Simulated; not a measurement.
**CH₂+ (doublet): correlated methods under varied settings at scale of all distances = 1.287**

Aim: run CH₂+ (doublet) at one geometry under a spread of methods and options, and see what each costs and gives.

The runs use an electronic-structure code, Gaussian basis; the settings change from run to run.

12 further runs of the same task are left out: 9 that didn't finish, 3 set aside as unsound or not needed.

## 1. The geometry

The geometry derives from a PBE0/def2-TZVP stationary point (not a proven minimum). All distances are scaled together.

3 atoms, charge 1, spin multiplicity 2.

Atoms are counted from 1 here; the program's logs count them from 0.

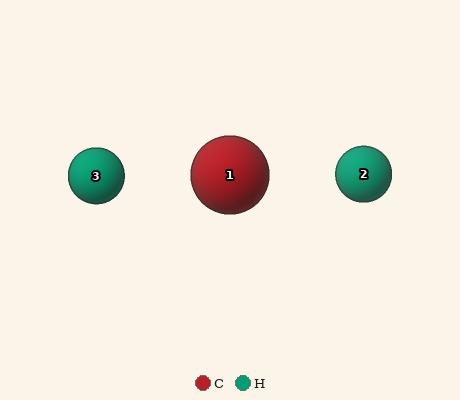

The structure; carbon red, hydrogen teal; atoms are numbered from 1 in the order of the file.

## 2. CCSD(T)/def2-SVPD

The input, in.yaml:

```yaml
crystal:
  periodic: [false, false, false]
  atoms:
    - {symbol: C, position_ang: [0.000000, 0.000000, 0.000000]}
    - {symbol: H, position_ang: [0.000000, 0.000000, -1.407382]}
    - {symbol: H, position_ang: [0.000000, 0.000000, 1.407382]}
basis:
  gaussian: {orbitals: def2-SVPD}
total_charge: 1
magnetization: {spin_polarized: true, initial_magnetization: 1}
hamiltonian: {xc: {name: B3LYP}, pseudopotentials: {relativity: scalar}}
correlation: {method: ccsd_t, electrons: outside_noble_gas, diis_vectors: 1}
```

Run with:

```
$ dft run in.yaml --threads 1 --pin off --events-out ev --progress --plain --max-ram 2393MiB
```

Output:

```text
Functional definition: B3LYP
  name "B3LYP"
  cite "Stephens, Devlin, Chabalowski & Frisch, J. Phys. Chem. 98, 11623 (1994) doi:10.1021/j100096a001"
  cite "Becke, Phys. Rev. A 38, 3098 (1988) doi:10.1103/PhysRevA.38.3098"
  cite "Lee, Yang & Parr, Phys. Rev. B 37, 785 (1988) doi:10.1103/PhysRevB.37.785"
  cite "Vosko, Wilk & Nusair, Can. J. Phys. 58, 1200 (1980) doi:10.1139/p80-159"
  parameter a0 = 0.2
  parameter ax = 0.72
  parameter ac = 0.81
  exchange = (1 - a0 - ax)*slater_x + ax*b88_x + a0*exact_x
  correlation = (1 - ac)*vwn_rpa_c + ac*lyp_c
364 factors; integrals over basis functions are off by at most 1.2e-3 eV
mean field evaluation 1: about -1050.8831 eV, gradient 1.7e1 eV
mean field evaluation 2: about -1050.8785 eV, gradient 1.7e1 eV
mean field evaluation 4: about -1052.7200 eV, gradient 5.3e-1 eV
mean field evaluation 8: about -1052.7233 eV, gradient 4.9e-3 eV
mean field -1052.72335030 eV, -38.6868695621 hartree, gradient 1.8e-6 eV, S^2 0.757761; 0 other end points of the search recorded, 0 dependent functions left out
1 core orbitals not correlated: weight in the atoms' cores, before any rotation towards them, 1.000 or more for the frozen orbitals, at most 0.000 for the correlated occupied ones
reference -1046.55521970 eV, -38.4601949432 hartree; 3, 2 occupied and 32, 33 virtual orbitals, 364 factors
second order -2.44420708 eV of doubles, -0.09926657 eV of singles
cycle   1  -2.95632950 eV  change   -4.1e-1 eV  update   4.8e-2
cycle   2  -3.13631404 eV  change   -1.8e-1 eV  update   2.1e-2
cycle   3  -3.15316245 eV  change   -1.7e-2 eV  update   6.7e-3
cycle   4  -3.15933624 eV  change   -6.2e-3 eV  update   3.5e-3
cycle   5  -3.15947736 eV  change   -1.4e-4 eV  update   1.6e-3
cycle   6  -3.15905920 eV  change    4.2e-4 eV  update   5.9e-4
cycle   7  -3.15848009 eV  change    5.8e-4 eV  update   2.4e-4
cycle   8  -3.15832972 eV  change    1.5e-4 eV  update   1.0e-4
cycle   9  -3.15822323 eV  change    1.1e-4 eV  update   4.8e-5
cycle  10  -3.15820529 eV  change    1.8e-5 eV  update   2.2e-5
cycle  11  -3.15819212 eV  change    1.3e-5 eV  update   9.0e-6
cycle  12  -3.15819046 eV  change    1.7e-6 eV  update   4.4e-6
cycle  13  -3.15818732 eV  change    3.1e-6 eV  update   2.2e-6
perturbative correction -0.06748005 eV, -0.0024798459 hartree
Total energy: -1049.78088706 eV, -38.5787360324 hartree
Relativity: scalar
```

Wall time 1.1 s (1 thread of Arm Neoverse N1, shared host).

From the report: ⟨S²⟩ of the determinant 0.758 (pure doublet: 0.75); correlation -3.2257 eV; T1 0.011; largest double amplitude 0.08. The orbitals are Kohn-Sham ones, so correlation energy and T1 don't compare with those on Hartree-Fock orbitals.

## 3. CCSD(T) on ROHF/STO-3G

The input, in.yaml:

```yaml
crystal:
  periodic: [false, false, false]
  atoms:
    - {symbol: C, position_ang: [0.000000, 0.000000, 0.000000]}
    - {symbol: H, position_ang: [0.000000, 0.000000, -1.407382]}
    - {symbol: H, position_ang: [0.000000, 0.000000, 1.407382]}
basis:
  gaussian: {orbitals: STO-3G}
total_charge: 1
magnetization: {spin_polarized: false, initial_magnetization: 1}
correlation: {method: ccsd_t, electrons: valence}
output: {forces: true}
```

Launched as before.

Output:

```text
Functional definition: HF
  name "HF"
  cite "Fock, Z. Phys. 61, 126 (1930) doi:10.1007/BF01340294"
  parent pbe
  exchange = exact_x
  correlation = 0
84 factors; integrals over basis functions are off by at most 3.3e-6 eV
mean field evaluation 1: about -1034.7502 eV, gradient 4.9e0 eV
mean field evaluation 2: about -1034.7335 eV, gradient 4.8e0 eV
mean field evaluation 4: about -1034.8910 eV, gradient 1.1e-1 eV
mean field evaluation 8: about -1034.8909 eV, gradient 5.3e-5 eV
mean field evaluation 16: about -1034.8909 eV, gradient 7.0e-7 eV
mean field -1034.89089241 eV, -38.0315388218 hartree, gradient 7.0e-7 eV, S^2 0.750000; 2 other end points of the search recorded, 0 dependent functions left out
mean field evaluation 32: about -1035.0379 eV, gradient 2.9e-4 eV
1 core orbitals not correlated: weight in the atoms' cores, before any rotation towards them, 1.000 or more for the frozen orbitals, at most 0.000 for the correlated occupied ones
reference -1034.89089241 eV, -38.0315388218 hartree; 3, 2 occupied and 3, 4 virtual orbitals, 84 factors
second order -1.07261366 eV of doubles, -0.05053949 eV of singles
cycle   1  -1.53175302 eV  change   -4.1e-1 eV  update   6.2e-2
cycle   2  -1.81530833 eV  change   -2.8e-1 eV  update   2.9e-2
cycle   3  -1.82602867 eV  change   -1.1e-2 eV  update   7.1e-3
cycle   4  -1.83650903 eV  change   -1.0e-2 eV  update   2.8e-3
cycle   5  -1.83532226 eV  change    1.2e-3 eV  update   1.1e-3
cycle   6  -1.83643462 eV  change   -1.1e-3 eV  update   2.5e-4
cycle   7  -1.83649541 eV  change   -6.1e-5 eV  update   7.3e-5
cycle   8  -1.83645810 eV  change    3.7e-5 eV  update   2.4e-5
cycle   9  -1.83648620 eV  change   -2.8e-5 eV  update   4.7e-6
cycle  10  -1.83647798 eV  change    8.2e-6 eV  update   1.5e-6
cycle  11  -1.83647786 eV  change    1.2e-7 eV  update   3.1e-7
perturbative correction -0.01243344 eV, -0.0004569206 hartree
the calculation of the forces begins
Total energy: -1036.73980371 eV, -38.0994850587 hartree
Atom 0 at     0.000000     0.000000     0.000000 Å, force    -0.000000    -0.000000     0.000000 eV/Å
Atom 1 at     0.000000     0.000000    -1.407382 Å, force    -0.000000     0.000000     4.627091 eV/Å
Atom 2 at     0.000000     0.000000     1.407382 Å, force     0.000000    -0.000000    -4.627091 eV/Å
Dipole moment:    -0.000000     0.000000    -0.000000 e Å
```

It took 0.24 s on 1 thread of Arm Neoverse N1, shared host.

From the report: correlation -1.8489 eV; T1 0.027; largest double amplitude 0.13.

## 4. MP2 on UHF/def2-TZVP

The input, in.yaml:

```yaml
crystal:
  periodic: [false, false, false]
  atoms:
    - {symbol: C, position_ang: [0.000000, 0.000000, 0.000000]}
    - {symbol: H, position_ang: [0.000000, 0.000000, -1.407382]}
    - {symbol: H, position_ang: [0.000000, 0.000000, 1.407382]}
basis:
  gaussian: {orbitals: def2-TZVP, point_charges: [{charge: -0.50, position_ang: [4.772, -0.460, -0.451]}]}
total_charge: 1
magnetization: {spin_polarized: true, initial_magnetization: 1}
correlation: {method: mp2, electrons: valence}
accuracy: high
output: {forces: true}
```

Same command.

Output:

```text
Functional definition: HF
  name "HF"
  cite "Fock, Z. Phys. 61, 126 (1930) doi:10.1007/BF01340294"
  parent pbe
  exchange = exact_x
  correlation = 0
644 factors; integrals over basis functions are off by at most 3.4e-9 eV
mean field evaluation 1: about -1048.3719 eV, gradient 8.5e0 eV
mean field evaluation 2: about -1048.3722 eV, gradient 8.5e0 eV
mean field evaluation 4: about -1048.9171 eV, gradient 1.1e0 eV
mean field evaluation 8: about -1048.9459 eV, gradient 2.0e-3 eV
mean field evaluation 16: about -1048.9459 eV, gradient 1.4e-8 eV
mean field evaluation 32: about -1048.9124 eV, gradient 4.4e-1 eV
mean field -1048.94587406 eV, -38.5480498708 hartree, gradient 6.3e-8 eV, S^2 0.781829; 5 other end points of the search recorded, 0 dependent functions left out
1 core orbitals not correlated: weight in the atoms' cores, before any rotation towards them, 1.000 or more for the frozen orbitals, at most 0.000 for the correlated occupied ones
reference -1048.94587406 eV, -38.5480498708 hartree; 3, 2 occupied and 39, 40 virtual orbitals, 644 factors
second order -2.67403950 eV of doubles, -0.00000000 eV of singles
the calculation of the forces begins
Total energy: -1051.61991356 eV, -38.6463190098 hartree
Atom 0 at     0.000000     0.000000     0.000000 Å, force     0.161009    -0.015521     0.001969 eV/Å
Atom 1 at     0.000000     0.000000    -1.407382 Å, force     0.073501    -0.007085     4.734900 eV/Å
Atom 2 at     0.000000     0.000000     1.407382 Å, force     0.059911    -0.005775    -4.760687 eV/Å
Dipole moment:     0.021351    -0.002058    -0.005101 e Å
```

Wall time 0.99 s (1 thread of Arm Neoverse N1, shared host).

From the report: ⟨S²⟩ of the determinant 0.782 (pure doublet: 0.75).

## 5. CCSDT/6-31G

The input, in.yaml:

```yaml
crystal:
  periodic: [false, false, false]
  atoms:
    - {symbol: C, position_ang: [0.000000, 0.000000, 0.000000]}
    - {symbol: H, position_ang: [0.000000, 0.000000, -1.407382]}
    - {symbol: H, position_ang: [0.000000, 0.000000, 1.407382]}
basis:
  gaussian: {orbitals: 6-31G}
total_charge: 1
magnetization: {spin_polarized: true, initial_magnetization: 1}
hamiltonian: {xc: {name: PBE0}}
correlation: {method: ccsdt, electrons: outside_noble_gas}
scf: {lower_state_search: off}
```

Same command.

Output:

```text
Functional definition: PBE0
  name "PBE0"
  cite "Adamo & Barone, J. Chem. Phys. 110, 6158 (1999) doi:10.1063/1.478522"
  cite "Perdew, Burke & Ernzerhof, Phys. Rev. Lett. 77, 3865 (1996) doi:10.1103/PhysRevLett.77.3865"
  parent pbe
  parameter a = 0.25
  parameter kappa = 0.804
  parameter beta = 0.06672455060314922
  exchange = (1 - a)*pbe_x(kappa = kappa, mu = beta*pi^2/3) + a*exact_x
  correlation = pbe_c(beta = beta)
these checks for a lower state are left out or cut short: stability, starts, cluster_reference, orbital_swaps, neighbouring_geometries, increment
282 factors; integrals over basis functions are off by at most 1.8e-7 eV
mean field evaluation 1: about -1049.9395 eV, gradient 1.4e1 eV
mean field evaluation 2: about -1049.9367 eV, gradient 1.4e1 eV
mean field evaluation 4: about -1051.3169 eV, gradient 3.7e-1 eV
mean field evaluation 8: about -1051.3194 eV, gradient 2.2e-3 eV
mean field -1051.31943162 eV, -38.6352765021 hartree, gradient 2.1e-7 eV, S^2 0.757458; 0 other end points of the search recorded, 0 dependent functions left out
1 core orbitals not correlated: weight in the atoms' cores, before any rotation towards them, 1.000 or more for the frozen orbitals, at most 0.000 for the correlated occupied ones
reference -1046.67384186 eV, -38.4645542272 hartree; 3, 2 occupied and 9, 10 virtual orbitals, 282 factors
second order -1.51020815 eV of doubles, -0.05029446 eV of singles
cycle   1  -1.90953858 eV  change   -3.5e-1 eV  update   5.3e-2
cycle   2  -2.14836202 eV  change   -2.4e-1 eV  update   2.6e-2
cycle   3  -2.17021123 eV  change   -2.2e-2 eV  update   8.7e-3
cycle   4  -2.18178299 eV  change   -1.2e-2 eV  update   4.2e-3
cycle   5  -2.18336379 eV  change   -1.6e-3 eV  update   1.5e-3
cycle   6  -2.18345677 eV  change   -9.3e-5 eV  update   5.7e-4
cycle   7  -2.18355715 eV  change   -1.0e-4 eV  update   1.9e-4
cycle   8  -2.18351135 eV  change    4.6e-5 eV  update   5.6e-5
cycle   9  -2.18351575 eV  change   -4.4e-6 eV  update   1.6e-5
cycle  10  -2.18352061 eV  change   -4.9e-6 eV  update   4.9e-6
cycle  11  -2.18352089 eV  change   -2.9e-7 eV  update   1.5e-6
cycle  12  -2.18351997 eV  change    9.2e-7 eV  update   5.4e-7
cycle  13  -2.18351992 eV  change    5.1e-8 eV  update   1.9e-7
Total energy: -1048.85736178 eV, -38.5447971044 hartree
Checks for a lower state left out: stability, starts, cluster_reference, orbital_swaps, neighbouring_geometries, increment
```

Run time: 1 s. Hardware: 1 thread of Arm Neoverse N1, shared host.

From the report: ⟨S²⟩ of the determinant 0.757 (pure doublet: 0.75); correlation -2.1835 eV; T1 0.011; largest double amplitude 0.11. The orbitals are Kohn-Sham ones, so correlation energy and T1 don't compare with those on Hartree-Fock orbitals.

## 6. CISD/6-31G*

The input, in.yaml:

```yaml
crystal:
  periodic: [false, false, false]
  atoms:
    - {symbol: C, position_ang: [0.000000, 0.000000, 0.000000]}
    - {symbol: H, position_ang: [0.000000, 0.000000, -1.407382]}
    - {symbol: H, position_ang: [0.000000, 0.000000, 1.407382]}
basis:
  gaussian: {orbitals: "6-31G*"}
total_charge: 1
magnetization: {spin_polarized: false, initial_magnetization: 1}
hamiltonian: {pseudopotentials: {relativity: none}}
correlation: {active_space: {ras: {orbitals: [2, 1, 15], electrons: 5, max_holes: 2, max_particles: 2}, fixed_orbitals: true}}
accuracy: high
```

The command is unchanged.

Output:

```text
Functional definition: HF
  name "HF"
  cite "Fock, Z. Phys. 61, 126 (1930) doi:10.1007/BF01340294"
  parent pbe
  exchange = exact_x
  correlation = 0
345 factors; integrals over basis functions are off by at most 3.0e-9 eV
mean field evaluation 1: about -1046.4964 eV, gradient 8.4e0 eV
mean field evaluation 2: about -1046.4957 eV, gradient 8.4e0 eV
mean field evaluation 4: about -1046.7876 eV, gradient 6.3e-1 eV
mean field evaluation 8: about -1046.7888 eV, gradient 2.3e-4 eV
mean field evaluation 16: about -1046.7887 eV, gradient 9.6e-2 eV
mean field -1046.78880442 eV, -38.4687790234 hartree, gradient 2.1e-8 eV, S^2 0.750000; 2 other end points of the search recorded, 0 dependent functions left out
reference -1046.78880442 eV, -38.4687790234 hartree; 4, 3 occupied and 15, 16 virtual orbitals, 345 factors
state -1049.68642353 eV, -38.5752645619 hartree
Total energy: -1049.68642353 eV, -38.5752645619 hartree
```

Run time: 0.3 s. Hardware: 1 thread of Arm Neoverse N1, shared host.

From the report: 451 determinants.

[end of part 1 of 2]
